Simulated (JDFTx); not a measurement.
# Run report: Al$_{2}$O$_{3}$, single-point calculation

System: Al$_{2}$O$_{3}$ (10 atoms in the cell).
Method: Kohn-Sham DFT of a periodic cell, PBE, PseudoDojo-SR-PBE-0.5-standard, no spin polarisation (JDFTx 1.7.0 (patched build)).

The structure derives from an entry of the Crystallography Open Database.

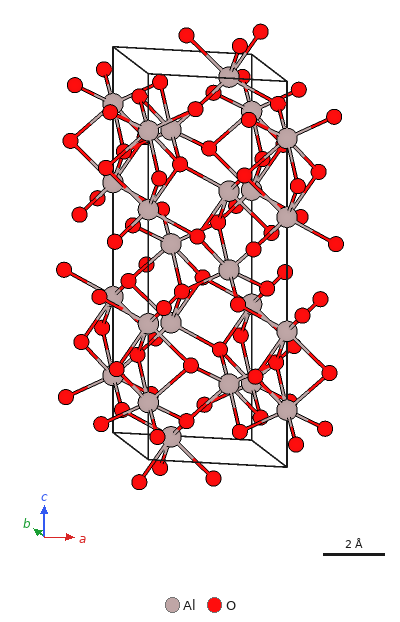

*The input geometry (ball-and-stick view of the cell 3 times as large as that of the calculation, set on its symmetry axes, seen slightly off an axis; bonded neighbours outside the cell are drawn too). An atom can appear more than once, as a periodic image.*

## The input
```
lattice \
    4.4980206081    -4.4980206081     0.0000000000 \
    2.5969334089     2.5969334089    -5.1938668179 \
    8.1860416085     8.1860416085     8.1860416085
coords-type Lattice
ion Al     0.8521600000     0.8521600000     0.8521600000 1
ion Al     0.6478400000     0.6478400000     0.6478400000 1
ion Al     0.1478400000     0.1478400000     0.1478400000 1
ion Al     0.3521600000     0.3521600000     0.3521600000 1
ion O      0.0566800000     0.7500000000     0.4433200000 1
ion O      0.7500000000     0.4433200000     0.0566800000 1
ion O      0.4433200000     0.0566800000     0.7500000000 1
ion O      0.9433200000     0.2500000000     0.5566800000 1
ion O      0.2500000000     0.5566800000     0.9433200000 1
ion O      0.5566800000     0.9433200000     0.2500000000 1

ion-species pseudo/Al.upf
ion-species pseudo/O.upf
elec-cutoff 42 336
elec-ex-corr gga-PBE
kpoint-folding 3 3 3
elec-smearing Fermi 0.0018374661
elec-n-bands 32
electronic-SCF nIterations 100 energyDiffThreshold 1e-09
electronic-minimize nIterations 30 energyDiffThreshold 1e-7
converge-empty-states yes
forces-output-coords Cartesian

dump-name run.$VAR
dump End Ecomponents EigStats BandEigs Kpoints Forces Stress ElecDensity
```

Run on 1 thread of Intel Xeon @ 2.90GHz (Ice Lake), 16 GiB of memory available, shared host.

Launched with:
```bash
jdftx -c 1 -i Al2O3.in -o Al2O3.out
```

## Output
```
*************** JDFTx 1.7.0 (patched build) ***************

Input parsed successfully to the following command list (including defaults):
[... the input with its defaults ...]

---------- Setting up symmetries ----------

Non-trivial transmission matrix:
[   1   0   0  ]
[  -1   1   0  ]
[   0  -1   1  ]
with reduced lattice vectors:
[      8.996041     -4.498021      0.000000  ]
[      0.000000      7.790800     -5.193867  ]
[      0.000000      0.000000      8.186042  ]

Found 12 point-group symmetries of the bravais lattice
Found 12 space-group symmetries with basis
Applied RMS atom displacement 1.83795e-16 bohrs to make symmetries exact.

---------- Initializing the Grid ----------
R =
[      4.49802     -4.49802            0  ]
[      2.59693      2.59693     -5.19387  ]
[      8.18604      8.18604      8.18604  ]
unit cell volume = 573.73
G =
[   0.698439   0.403244    0.25585  ]
[  -0.698439   0.403244    0.25585  ]
[ 7.58399e-18  -0.806488    0.25585  ]
Minimum fftbox size, Smin = [  80  80  80  ]
Chosen fftbox size, S = [  80  80  80  ]

---------- Initializing tighter grid for wavefunction operations ----------
R =
[      4.49802     -4.49802            0  ]
[      2.59693      2.59693     -5.19387  ]
[      8.18604      8.18604      8.18604  ]
unit cell volume = 573.73
G =
[   0.698439   0.403244    0.25585  ]
[  -0.698439   0.403244    0.25585  ]
[ 7.58399e-18  -0.806488    0.25585  ]
Minimum fftbox size, Smin = [  60  60  60  ]
Chosen fftbox size, S = [  60  60  60  ]

---------- Exchange Correlation functional ----------
Initalized PBE GGA exchange.
Initalized PBE GGA correlation.

---------- Setting up pseudopotentials ----------
Width of ionic core gaussian charges (only for fluid interactions / plotting) set to 0

Reading pseudopotential file 'pseudo/Al.upf':
  'Al' pseudopotential, 'PBE' functional
  Generated using ONCVPSP code by D. R. Hamann
  3 valence electrons, 2 orbitals, 6 projectors, 1001 radial grid points, with lMax = 2
    3S    l: 0   occupation:  2.0   eigenvalue: -0.284914
    3P    l: 1   occupation:  1.0   eigenvalue: -0.099668
  Core radius for overlap checks: 1.74 bohrs.

Reading pseudopotential file 'pseudo/O.upf':
  'O' pseudopotential, 'PBE' functional
  Generated using ONCVPSP code by D. R. Hamann
  6 valence electrons, 2 orbitals, 5 projectors, 936 radial grid points, with lMax = 2
    2S    l: 0   occupation:  2.0   eigenvalue: -0.880572
    2P    l: 1   occupation:  4.0   eigenvalue: -0.331869
  Core radius for overlap checks: 1.39 bohrs.

Initialized 2 species with 10 total atoms.

Folded 1 k-points by 3x3x3 to 27 k-points.

---------- Setting up k-points, bands, fillings ----------
Reduced to 6 k-points under symmetry.
Computing the number of bands and number of electrons
Calculating initial fillings.
nElectrons:  48.000000   nBands: 32   nStates: 6

----- Setting up reduced wavefunction bases (one per k-point) -----
average nbasis = 7463.963 , ideal nbasis = 7458.910

---------- Setting up ewald sum ----------
Optimum gaussian width for ewald sums = 2.306166 bohr.
Real space sum over 729 unit cells with max indices [  4  4  4  ]
Reciprocal space sum over 4913 terms with max indices [  8  8  8  ]

---------- Allocating electronic variables ----------
Initializing wave functions:  linear combination of atomic orbitals
Al pseudo-atom occupations:   s ( 2 )  p ( 1 )
O pseudo-atom occupations:   s ( 2 )  p ( 4 )
	FillingsUpdate:  mu: +0.577635395  nElectrons: 48.000000
LCAOMinimize: Iter:   0  F: -104.0523738967629441  |grad|_K:  1.402e-02  alpha:  1.000e+00
	FillingsUpdate:  mu: +0.496994842  nElectrons: 48.000000
LCAOMinimize: Iter:   1  F: -104.5883932694096359  |grad|_K:  9.108e-04  alpha:  4.739e-01  linmin: -6.114e-01  cgtest:  9.032e-01
LCAOMinimize: Encountered beta<0, resetting CG.
[... 5 lines of inner loops ...]
LCAOMinimize: Iter:   4  F: -104.5904491232643778  |grad|_K:  1.581e-06  alpha:  5.458e-01  linmin: -1.804e-05  cgtest:  2.465e-04
	FillingsUpdate:  mu: +0.492485634  nElectrons: 48.000000
LCAOMinimize: Iter:   5  F: -104.5904491335168700  |grad|_K:  1.144e-07  alpha:  8.137e-01  linmin: -1.276e-04  cgtest:  4.400e-04
LCAOMinimize: Converged (|Delta F|<1.000000e-06 for 2 iters).

-------- Electronic minimization -----------
Will mix electronic density at each iteration.
	FillingsUpdate:  mu: +0.492485634  nElectrons: 48.000000
	FillingsUpdate:  mu: +0.479654715  nElectrons: 48.000000
SCF: Cycle:  0   F: -105.015615884792936   dF: -4.252e-01   |Residual|: 4.047e-01   |deigs|: 3.568e-02
	FillingsUpdate:  mu: +0.462448460  nElectrons: 48.000000
SCF: Cycle:  1   F: -105.108069078155793   dF: -9.245e-02   |Residual|: 8.807e-02   |deigs|: 3.085e-02
	FillingsUpdate:  mu: +0.461312237  nElectrons: 48.000000
SCF: Cycle:  2   F: -105.111199602821316   dF: -3.131e-03   |Residual|: 2.900e-02   |deigs|: 3.626e-03
	FillingsUpdate:  mu: +0.464645143  nElectrons: 48.000000
SCF: Cycle:  3   F: -105.111588700482599   dF: -3.891e-04   |Residual|: 1.587e-02   |deigs|: 4.683e-03
	FillingsUpdate:  mu: +0.464292550  nElectrons: 48.000000
SCF: Cycle:  4   F: -105.111714697431282   dF: -1.260e-04   |Residual|: 4.433e-03   |deigs|: 1.272e-03
	FillingsUpdate:  mu: +0.464613740  nElectrons: 48.000000
SCF: Cycle:  5   F: -105.111722995713308   dF: -8.298e-06   |Residual|: 1.273e-03   |deigs|: 3.167e-04
	FillingsUpdate:  mu: +0.464740513  nElectrons: 48.000000
SCF: Cycle:  6   F: -105.111724951185053   dF: -1.955e-06   |Residual|: 3.273e-04   |deigs|: 1.714e-04
	FillingsUpdate:  mu: +0.464725937  nElectrons: 48.000000
SCF: Cycle:  7   F: -105.111725236115333   dF: -2.849e-07   |Residual|: 1.723e-04   |deigs|: 7.740e-05
	FillingsUpdate:  mu: +0.464740036  nElectrons: 48.000000
SCF: Cycle:  8   F: -105.111725340764409   dF: -1.046e-07   |Residual|: 5.157e-05   |deigs|: 5.642e-05
	FillingsUpdate:  mu: +0.464742548  nElectrons: 48.000000
SCF: Cycle:  9   F: -105.111725367751191   dF: -2.699e-08   |Residual|: 1.034e-04   |deigs|: 4.352e-05
	FillingsUpdate:  mu: +0.464738703  nElectrons: 48.000000
SCF: Cycle: 10   F: -105.111725383815369   dF: -1.606e-08   |Residual|: 3.802e-05   |deigs|: 4.018e-05
	FillingsUpdate:  mu: +0.464736679  nElectrons: 48.000000
SCF: Cycle: 11   F: -105.111725390185597   dF: -6.370e-09   |Residual|: 3.146e-06   |deigs|: 3.994e-05
	FillingsUpdate:  mu: +0.464736502  nElectrons: 48.000000
SCF: Cycle: 12   F: -105.111725392559606   dF: -2.374e-09   |Residual|: 5.145e-06   |deigs|: 3.517e-05
	FillingsUpdate:  mu: +0.464737345  nElectrons: 48.000000
SCF: Cycle: 13   F: -105.111725393589140   dF: -1.030e-09   |Residual|: 7.862e-06   |deigs|: 3.688e-05
	FillingsUpdate:  mu: +0.464736788  nElectrons: 48.000000
SCF: Cycle: 14   F: -105.111725394115510   dF: -5.264e-10   |Residual|: 1.402e-06   |deigs|: 4.861e-05
	FillingsUpdate:  mu: +0.464736793  nElectrons: 48.000000
SCF: Cycle: 15   F: -105.111725394329753   dF: -2.142e-10   |Residual|: 2.053e-06   |deigs|: 4.230e-05
SCF: Converged (|Delta E|<1.000000e-09 for 2 iters).

Setting wave functions to eigenvectors of Hamiltonian
Converging empty states (this may take a while):
EmptyStates: None of the convergence criteria satisfied.
|deigs|: 1.526e-03

# Stress tensor in Cartesian coordinates [Eh/a0^3]:
[ -0.000210534            0            0  ]
[            0 -0.000210534            0  ]
[            0            0 -0.000189375  ]

# Ionic positions in lattice coordinates:
ion Al   0.852160000000000   0.852160000000000   0.852160000000000 1
ion Al   0.647840000000000   0.647840000000000   0.647840000000000 1
ion Al   0.147840000000000   0.147840000000000   0.147840000000000 1
ion Al   0.352160000000000   0.352160000000000   0.352160000000000 1
ion O   0.056680000000000   0.750000000000000   0.443320000000000 1
ion O   0.750000000000000   0.443320000000000   0.056680000000000 1
ion O   0.443320000000000   0.056680000000000   0.750000000000000 1
ion O   0.943320000000000   0.250000000000000   0.556680000000000 1
ion O   0.250000000000000   0.556680000000000   0.943320000000000 1
ion O   0.556680000000000   0.943320000000000   0.250000000000000 1

# Forces in Cartesian coordinates:
force Al   0.000000000000000  -0.000000000000000  -0.000999639943567 1
force Al   0.000000000000000   0.000000000000000   0.000999639943567 1
force Al  -0.000000000000000  -0.000000000000000   0.000999639943567 1
force Al   0.000000000000000  -0.000000000000000  -0.000999639943567 1
force O  -0.000477512835068  -0.000827076491597  -0.000000000000003 1
force O  -0.000477512835069   0.000827076491597   0.000000000000003 1
force O   0.000955025670137   0.000000000000000  -0.000000000000000 1
force O   0.000477512835069   0.000827076491597   0.000000000000003 1
force O   0.000477512835069  -0.000827076491597  -0.000000000000003 1
force O  -0.000955025670137  -0.000000000000000  -0.000000000000000 1

# Energy components:
   Eewald =      -88.1149731552123683
       EH =       26.6763904620228907
     Eloc =      -74.8417793742308675
      Enl =      -14.7311735915189654
      Exc =      -30.1924284258225981
 Exc_core =        4.0088307405335124
       KE =       72.0834079498986853
-------------------------------------
     Etot =     -105.1117253943297385
       TS =        0.0000000000000086
-------------------------------------
        F =     -105.1117253943297527

IonicMinimize: Iter:   0  F: -105.111725394329753  |grad|_K:  5.618e-04
IonicMinimize: None of the convergence criteria satisfied after 0 iterations.

#--- Lowdin population analysis ---
# oxidation-state Al +1.273 +1.273 +1.273 +1.273
# oxidation-state O -0.787 -0.787 -0.787 -0.787 -0.787 -0.787

Dumping 'run.eigStats' ...
	eMin: -0.420733 at state 0 ( [ +0.000000 +0.000000 +0.000000 ] spin 0 )
	HOMO: +0.283668 at state 0 ( [ +0.000000 +0.000000 +0.000000 ] spin 0 )
	mu  : +0.464737
	LUMO: +0.513996 at state 0 ( [ +0.000000 +0.000000 +0.000000 ] spin 0 )
	eMax: +0.757986 at state 2 ( [ +0.000000 +0.333333 +0.333333 ] spin 0 )
	HOMO-LUMO gap: +0.230328
	Optical gap  : +0.230328 at state 0 ( [ +0.000000 +0.000000 +0.000000 ] spin 0 )
WARNING: the last solve of the electrons (or of bands or displaced states from it) ended unconverged.
Done!
```

## Summary

- outcome: converged
- space group (tolerance 0.01 Å): R-3c (167)
- electrons treated: 48
- free energy: −2860.2358 eV
- gap on the k-point mesh: 6.27 eV
- pressure: 5.99 GPa
- largest force (length of the vector): 0.051 eV/Å
- wall time: 98 s
- peak memory: 0.24 GiB

Notes on the run: WARNING: the last solve of the electrons (or of bands or displaced states from it) ended unconverged. Points of doubt noted for this run: coarse mesh. The cell is under a pressure of 6.0 GPa at this level, so it is not at its equilibrium volume.
